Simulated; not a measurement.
# Sb: crystal structure

Sb (space group Fm3̄m, No. 225); a = 4.713 Å. Cell and atoms were relaxed with PBEsol.

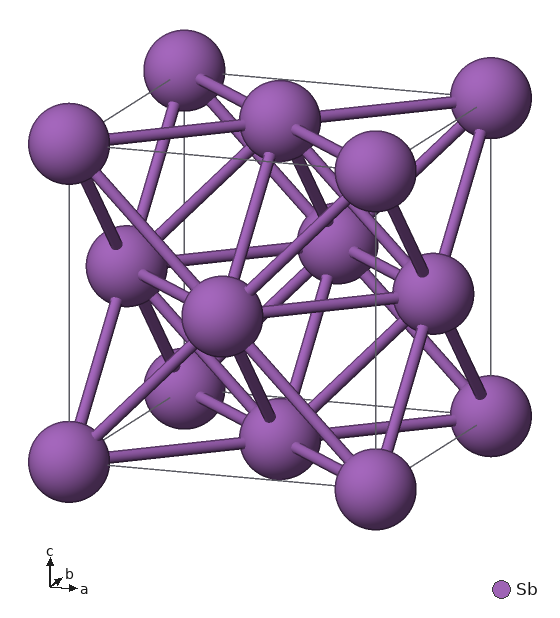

The frame is the conventional cell.

Around each Sb lie twelve Sb, at the corners of a regular cuboctahedron, 3.33 Å away. The bonds link all atoms into one three-dimensional net.

With 4 formula units in a cell of 104.7 Å³ the density is 7.73 g/cm³. Sb normally takes another structure (R3̄m).

The underlying crystal structure is not the ambient form of Sb, or its cell was measured under non-ambient conditions.

Cost of the run (cell relaxation, PBEsol, Sb, 1 atom, k-mesh 16×16×16, cutoff 420 eV): 2.6 s of wall time on 4 threads of Arm Neoverse V1, shared host.
